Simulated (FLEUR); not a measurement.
# GdB6: moments or none

Wanted: the moments of GdB6 and the energy gained by spin polarisation.

Main program and level: FLEUR MaX-R8.1; PBE with U = 6 eV on Gd f; all-electron FLAPW, Dirac cores, scalar-relativistic bands.

## 1. The starting structure

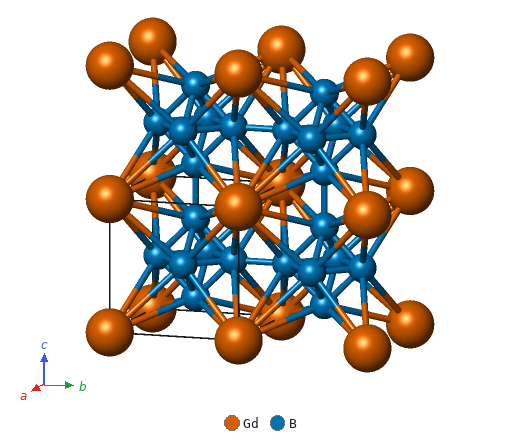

The starting structure, seen slightly off an axis (gadolinium orange, boron blue). 1×2×2 cells are drawn. Some periodic images of atoms are drawn too.

As a file:

```
Gd B
1.0
     4.11200    0.00000    0.00000
     0.00000    4.11200    0.00000
     0.00000    0.00000    4.11200
Gd B
1 6
Direct
  0.00000 0.00000 0.00000
  0.20700 0.50000 0.50000
  0.50000 0.20700 0.50000
  0.79300 0.50000 0.50000
  0.50000 0.79300 0.50000
  0.50000 0.50000 0.20700
  0.50000 0.50000 0.79300
```

## 2. Run 1 (ferro +)

The parallel start comes first: it shows whether parallel moments hold. A Hubbard U acts on the open shell, since semilocal functionals spread its electrons too much.

The file n_mmp_mat seeds the f occupations with whole cubic orbitals by Hund's first rule, so that the U acts from the first pass. inpgen writes inp.xml from crystal.txt; cutoffs, mixing, functional, smearing and local orbitals are then set in the file. The k list default-1 (kpts.xml, not shown) is a Γ-centred 8×8×8 mesh; where the ranks do not divide the number of points, some are split in two of half the weight.

File inp.xml:

```
<?xml version="1.0" encoding="UTF-8" standalone="no"?>
<fleurInput fleurInputVersion="0.39">
   <comment>
      GdB6
   </comment>
   <calculationSetup>
      <cutoffs Kmax="3.82" Gmax="11.5" GmaxXC="11.5" numbands="0"/>
      <scfLoop itmax="120" minDistance="0.0001" maxIterBroyd="15" imix="Anderson" alpha="0.05" precondParam="0.0" spinf="2.0" sdNocoIR="T"/>
      <coreElectrons ctail="T" frcor="F" kcrel="0" coretail_lmax="0"/>
      <xcFunctional name="pbe" relativisticCorrections="F"/>
      <magnetism jspins="2"/>
      <soc l_soc="F" theta="0.0" phi="0.0" spav="F"/>
      <expertModes spex="0" secvar="F"/>
      <geometryOptimization l_f="F" forcealpha="1.0" forcemix="BFGS" epsdisp="0.00001" epsforce="0.00001"/>
      <ldaU l_linMix="F" mixParam="0.05" spinf="1.0"/>
   </calculationSetup>
   <cell>
      <bzIntegration valenceElectrons="36.0" mode="hist" fermiSmearingEnergy="0.00183747">
         <kPointListSelection listName="default-1"/>
         <xi:include xmlns:xi="http://www.w3.org/2001/XInclude" href="kpts.xml"> </xi:include>
      </bzIntegration>
      <xi:include xmlns:xi="http://www.w3.org/2001/XInclude" href="sym.xml"> </xi:include>
      <bulkLattice scale="1.0">
         <bravaisMatrix>
            <row-1>    7.7705538243551997     0.0000000000000000     0.0000000000000000</row-1>
            <row-2>    0.0000000000000000     7.7705538243551997     0.0000000000000000</row-2>
            <row-3>    0.0000000000000000     0.0000000000000000     7.7705538243551997</row-3>
         </bravaisMatrix>
      </bulkLattice>
   </cell>
   <atomSpecies>
      <species name="Gadolinium7.001" element="Gd" atomicNumber="64">
         <mtSphere radius="2.8" gridPoints="925" logIncrement="0.014"/>
         <atomicCutoffs lmax="10" lnonsphr="8"/>
         <electronConfig flipSpins="F">
            <coreConfig>(1s1/2) (2s1/2) (2p1/2) (2p3/2) (3s1/2) (3p1/2) (3p3/2) (4s1/2) (3d3/2) (3d5/2) (4p1/2) (4p3/2) (4d3/2) (4d5/2)</coreConfig>
            <valenceConfig>(5s1/2) (5p1/2) (5p3/2) (6s1/2) (4f5/2) (4f7/2) (5d3/2) (5d5/2)</valenceConfig>
            <stateOccupation state="(4f5/2)" spinUp="2.5005" spinDown="0.4995"/>
            <stateOccupation state="(4f7/2)" spinUp="4.0" spinDown="0.0"/>
            <stateOccupation state="(5d3/2)" spinUp="0.4" spinDown="0.0"/>
            <stateOccupation state="(5d5/2)" spinUp="0.6" spinDown="0.0"/>
         </electronConfig>
         <energyParameters s="6" p="6" d="5" f="4"/>
         <ldaU l="3" U="6.0" J="0.0" l_amf="F"/>
         <lo type="SCLO" l="0" n="5" eDeriv="0"/>
         <lo type="SCLO" l="1" n="5" eDeriv="0"/>
      </species>
      <species name="Boron (B)" element="B" atomicNumber="5">
         <mtSphere radius="1.57" gridPoints="519" logIncrement="0.02"/>
         <atomicCutoffs lmax="6" lnonsphr="4"/>
         <electronConfig flipSpins="F">
            <coreConfig>(1s1/2)</coreConfig>
            <valenceConfig>(2s1/2) (2p1/2) (2p3/2)</valenceConfig>
            <stateOccupation state="(2p1/2)" spinUp="0.166667" spinDown="0.166667"/>
            <stateOccupation state="(2p3/2)" spinUp="0.333333" spinDown="0.333333"/>
         </electronConfig>
         <energyParameters s="2" p="2" d="3" f="4"/>
      </species>
   </atomSpecies>
   <atomGroups>
      <atomGroup species="Gadolinium7.001">
         <relPos label="                   1">.0000000000 .0000000000 .0000000000</relPos>
         <force calculate="T" relaxXYZ="TTT"/>
      </atomGroup>
      <atomGroup species="Boron (B)">
         <relPos label="                   2">.2070000000 1.000/2.000 1.000/2.000</relPos>
         <relPos label="                   3">1.000/2.000 .2070000000 1.000/2.000</relPos>
         <relPos label="                   4">-.2070000000 1.000/2.000 1.000/2.000</relPos>
         <relPos label="                   5">1.000/2.000 -.2070000000 1.000/2.000</relPos>
         <relPos label="                   6">1.000/2.000 1.000/2.000 .2070000000</relPos>
         <relPos label="                   7">1.000/2.000 1.000/2.000 -.2070000000</relPos>
         <force calculate="T" relaxXYZ="TTT"/>
      </atomGroup>
   </atomGroups>
   <output dos="F" band="F" slice="F">
      <bandDOS minEnergy="-.5*Htr" maxEnergy="0.5*Htr" sigma="0.015" storeEVData="T"/>
      <plotting iplot="0" polar="F">
         <plot TwoD="T" vec1="  1.0  0.0  0.0" vec2="  0.0  1.0  0.0" vec3="  0.0  0.0  1.0" zero="  0.0  0.0  0.0" file="plot"/>
      </plotting>
      <moessbauerParams electricFieldGradient="F" isomerShift="F" coreHyperfine="F" valenceHyperfine="F"/>
   </output>
</fleurInput>
```

File crystal.txt:

```
GdB6
&input film=F cartesian=F /
4.11200000000  0.00000000000  0.00000000000
0.00000000000  4.11200000000  0.00000000000
0.00000000000  0.00000000000  4.11200000000
1.8897261246
1.0 1.0 1.0

7
64 0.00000000000  0.00000000000  0.00000000000 : 7.001
5 0.20700000000  0.50000000000  0.50000000000
5 0.50000000000  0.20700000000  0.50000000000
5 0.79300000000  0.50000000000  0.50000000000
5 0.50000000000  0.79300000000  0.50000000000
5 0.50000000000  0.50000000000  0.20700000000
5 0.50000000000  0.50000000000  0.79300000000

&kpt div1=8 div2=8 div3=8 gamma=T /
```

Run with:

```console
$ OMP_NUM_THREADS=1 inpgen -f crystal.txt > inpgen.log  # inp.xml is then edited as shown
$ OMP_NUM_THREADS=1 mpirun -n 4 fleur_MPI > fleur.log
```

The program printed:

```text
Welcome to FLEUR        (www.flapw.de)
      MaX-Release 8.1          (www.max-centre.eu)

 ========== k-point set info ==========
 Selected k-point list: default-1
 k-point list type: mesh
 0 x 0 x 0
 Number of k points: 36

 ------------Calculation Setup---------------------------
 Number of MPI-tasks      :            4
 Number of PE/node        :            4
 Number of OMP-threads    :            1
 k-points in parallel     :            4
 pe's per k-point         :            1
 No of k-point loops      :            9
 Eigenvalue solver        :       lapack
 Number of basis functions:          508
 Approximate size of matrices (H+S) per k-point:         0.004 GB
 --------------------------------------------------------
 Iteration:     1   Distance:      20.93062075 me/bohr^3
 Iteration:     2   Distance:      18.86782775 me/bohr^3
 Iteration:     3   Distance:      14.52475081 me/bohr^3
 Iteration:     4   Distance:       9.53661880 me/bohr^3
 Iteration:     5   Distance:       8.17445218 me/bohr^3
 Iteration:     6   Distance:       4.90856895 me/bohr^3
 Iteration:     7   Distance:       2.62984510 me/bohr^3
 Iteration:     8   Distance:       1.82674973 me/bohr^3
 Iteration:     9   Distance:       1.66328730 me/bohr^3
 Iteration:    10   Distance:       1.20803950 me/bohr^3
 Iteration:    11   Distance:       0.77858692 me/bohr^3
 Iteration:    12   Distance:       0.72550304 me/bohr^3
 Iteration:    13   Distance:       0.42277678 me/bohr^3
 Iteration:    14   Distance:       0.42647874 me/bohr^3
 Iteration:    15   Distance:       0.18762592 me/bohr^3
 Iteration:    16   Distance:       0.18792950 me/bohr^3
 Iteration:    17   Distance:       0.18141347 me/bohr^3
 Iteration:    18   Distance:       0.02134545 me/bohr^3
 Iteration:    19   Distance:       0.02135111 me/bohr^3
 Iteration:    20   Distance:       0.00518799 me/bohr^3
 Iteration:    21   Distance:       0.00121419 me/bohr^3
 Iteration:    22   Distance:       0.00253005 me/bohr^3
 Iteration:    23   Distance:       0.00060330 me/bohr^3
 Iteration:    24   Distance:       0.00013677 me/bohr^3
 Iteration:    25   Distance:       0.00013479 me/bohr^3
 Iteration:    26   Distance:       0.00001290 me/bohr^3

 ********************************************************************
 Run finished successfully
 Stop message:
   all done
 ********************************************************************

--- out.xml (last complete iteration) ---
<iteration numberForCurrentRun="   26" overallNumber="   26">
         [... left out ...]
         <bandgap value="0.1024204881" units="eV"/>
         <sumValenceSingleParticleEnergies value="-2.4663302914" units="Htr"/>
         <FermiEnergy value="0.3809273769" units="Htr"/>
         <valenceDensity>
            <mtCharges spin="1">
               <mtCharge atomType="1" total="11.4498802" s="1.0469083" p="2.9800211" d="0.4283887" f="6.9902358"/>
               <mtCharge atomType="2" total="0.8192170" s="0.2623969" p="0.5338068" d="0.0204508" f="0.0022219"/>
            </mtCharges>
            <mtCharges spin="2">
               <mtCharge atomType="1" total="4.3977606" s="1.0400720" p="2.9595218" d="0.3312744" f="0.0626035"/>
               <mtCharge atomType="2" total="0.8253188" s="0.2636278" p="0.5386167" d="0.0204732" f="0.0022555"/>
            </mtCharges>
            <spinDependentCharge spin="1" total="21.5290998" interstitial="5.1639178" mtSpheres="16.3651820"/>
            <spinDependentCharge spin="2" total="14.4709002" interstitial="5.1212267" mtSpheres="9.3496735"/>
            <totalCharge value="36.0000000000"/>
         </valenceDensity>
         [... left out ...]
         <allElectronCharges>
            <spinDependentCharge spin="1" total="50.5290998" interstitial="5.1649099" mtSpheres="45.3641899"/>
            <spinDependentCharge spin="2" total="43.4709002" interstitial="5.1222205" mtSpheres="38.3486797"/>
            <totalCharge value="93.9999999645"/>
         </allElectronCharges>
         <magneticMomentsInMTSpheres units="muBohr">
            <globalMagMoment atomType="1" vec="0.00000   0.00000   7.05212"/>
            <localMagMoment atomType="1" vec="0.00000   0.00000   7.05212"/>
            <globalMagMoment atomType="2" vec="0.00000   0.00000  -0.00610"/>
            <localMagMoment atomType="2" vec="0.00000   0.00000  -0.00610"/>
         </magneticMomentsInMTSpheres>
         <moessbauerParams unitsHFF="kG" unitsIS="e/bohr^3" unitsEFG="Htr/bohr^2">
         </moessbauerParams>
         <totalEnergy value="   -11429.7449450872" units="Htr">
            <sumOfEigenvalues value="    -7013.5343268878">
               <coreElectrons value="-7011.0679965965"/>
               <valenceElectrons value="-2.4663302914"/>
            </sumOfEigenvalues>
            <densityCoulombPotentialIntegral value="-19104.5536443975"/>
            <densityEffectivePotentialIntegral value="-19463.5183703775"/>
            <chargeDenXCDenIntegral value="-275.0593950151"/>
            <FockExchangeEnergyValence value="0.0000000000"/>
            <FockExchangeEnergyCore value="0.0000000000"/>
            <atomTypeDependentContributions atomType="1">
               <electronNucleiInteractionDifferentMTs value="13839.8717522815"/>
               <MadelungTerm value="-33.6298609007"/>
            </atomTypeDependentContributions>
            <atomTypeDependentContributions atomType="2">
               <electronNucleiInteractionDifferentMTs value="165.0051456371"/>
               <MadelungTerm value="-14.6556641144"/>
            </atomTypeDependentContributions>
            <dftUCorrection value="-0.7696515708"/>
            <tkbTimesEntropy value="0.0001850683"/>
            <freeEnergy value="-11429.7451301555"/>
            <extrapolationTo0K value="-11429.7450376213"/>
         </totalEnergy>
         <ldaUDensityMatrix>
            <densityMatrixFor spin="1" atomType="1" uIndex="1" l="3" U="6.00000000" J="0.00000000">
               (+0.99793,+0.00000) (+0.00000,+0.00000) (+0.00000,+0.00000) (+0.00000,+0.00000) (-0.00074,+0.00000) (+0.00000,+0.00000) (+0.00000,+0.00000)
               (+0.00000,+0.00000) (+1.00019,+0.00000) (+0.00000,+0.00000) (+0.00000,+0.00000) (+0.00000,+0.00000) (-0.00131,+0.00000) (+0.00000,+0.00000)
               (+0.00000,+0.00000) (+0.00000,+0.00000) (+0.99831,+0.00000) (+0.00000,+0.00000) (+0.00000,+0.00000) (+0.00000,+0.00000) (-0.00074,+0.00000)
               (+0.00000,+0.00000) (+0.00000,+0.00000) (+0.00000,+0.00000) (+0.99736,+0.00000) (+0.00000,+0.00000) (+0.00000,+0.00000) (+0.00000,+0.00000)
               (-0.00074,+0.00000) (+0.00000,+0.00000) (+0.00000,+0.00000) (+0.00000,+0.00000) (+0.99831,+0.00000) (+0.00000,+0.00000) (+0.00000,+0.00000)
               (+0.00000,+0.00000) (-0.00131,+0.00000) (+0.00000,+0.00000) (+0.00000,+0.00000) (+0.00000,+0.00000) (+1.00019,+0.00000) (+0.00000,+0.00000)
               (+0.00000,+0.00000) (+0.00000,+0.00000) (-0.00074,+0.00000) (+0.00000,+0.00000) (+0.00000,+0.00000) (+0.00000,+0.00000) (+0.99793,+0.00000)
            </densityMatrixFor>
            <densityMatrixFor spin="2" atomType="1" uIndex="1" l="3" U="6.00000000" J="0.00000000">
               (+0.00783,+0.00000) (+0.00000,+0.00000) (+0.00000,+0.00000) (+0.00000,+0.00000) (-0.00159,+0.00000) (+0.00000,+0.00000) (+0.00000,+0.00000)
               (+0.00000,+0.00000) (+0.01152,+0.00000) (+0.00000,+0.00000) (+0.00000,+0.00000) (+0.00000,+0.00000) (-0.00164,+0.00000) (+0.00000,+0.00000)
               (+0.00000,+0.00000) (+0.00000,+0.00000) (+0.00865,+0.00000) (+0.00000,+0.00000) (+0.00000,+0.00000) (+0.00000,+0.00000) (-0.00159,+0.00000)
               (+0.00000,+0.00000) (+0.00000,+0.00000) (+0.00000,+0.00000) (+0.00660,+0.00000) (+0.00000,+0.00000) (+0.00000,+0.00000) (+0.00000,+0.00000)
               (-0.00159,+0.00000) (+0.00000,+0.00000) (+0.00000,+0.00000) (+0.00000,+0.00000) (+0.00865,+0.00000) (+0.00000,+0.00000) (+0.00000,+0.00000)
               (+0.00000,+0.00000) (-0.00164,+0.00000) (+0.00000,+0.00000) (+0.00000,+0.00000) (+0.00000,+0.00000) (+0.01152,+0.00000) (+0.00000,+0.00000)
               (+0.00000,+0.00000) (+0.00000,+0.00000) (-0.00159,+0.00000) (+0.00000,+0.00000) (+0.00000,+0.00000) (+0.00000,+0.00000) (+0.00783,+0.00000)
            </densityMatrixFor>
         </ldaUDensityMatrix>
         <ldaUDensityMatrixConvergence>
            <distance spin="1" distance="0.000000"/>
            <distance spin="2" distance="0.000001"/>
         </ldaUDensityMatrixConvergence>
         <densityConvergence units="me/bohr^3">
            <chargeDensity spin="1" distance="0.0000038819"/>
            <chargeDensity spin="2" distance="0.0000101458"/>
            <overallChargeDensity distance="0.0000129029"/>
            <spinDensity distance="0.0000083384"/>
         </densityConvergence>
      </iteration>
```

The job ended after 40 s (4 MPI ranks of Intel Xeon Platinum 8488C (Sapphire Rapids), shared host; peak memory 0.29 GiB; 2.6 min of CPU time).

Spin moment in the muffin-tin sphere by atom:

```tsv
atom	spin moment in the muffin-tin sphere (μB)
Gd1	7.05
B2	-0.01
B3	-0.01
B4	-0.01
B5	-0.01
B6	-0.01
B7	-0.01
```

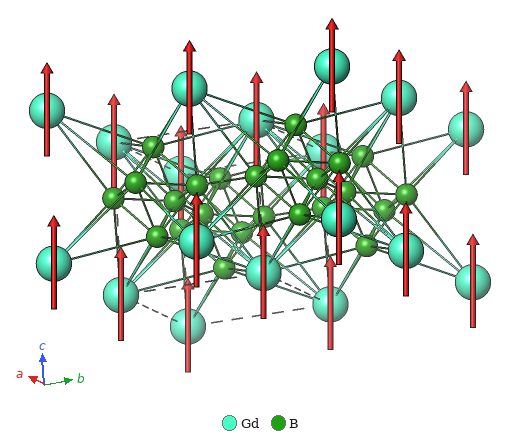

Spin moment in the muffin-tin sphere as arrows, the longest 7.05 μB. Up and down stand for the sign. Arrows give size and sign along the axis of quantisation, drawn up and down the page. 2×2×1 cells are drawn. Some periodic images of atoms are drawn too.

Read from the output:

- free energy: -311019.2094 eV
- program's band gap on this mesh (in a metal only a level spacing): 0.1024 eV
- magnetization: 7.058 μB
- final state: ferromagnetic

After 26 cycles the largest moment stands at 7.05 μB.

[end of part 1 of 2]

[Logs and program files are shortened in this print: banners, set-up blocks, solver, clock and traceback lines can be left out without a mark of their own.]

[Logs are printed without paths, hosts, clocks, repeated set-up lines and the standing remarks that a program may print on its own settings, such as how far it seeks lower states.]

[Hosts, paths, dates, database ids (printed as entryN), source tags and the programs' standing remarks are cut or masked in the printed files.]

[Where a cell is said to come from a database of computed structures, the database is the Materials Project.]
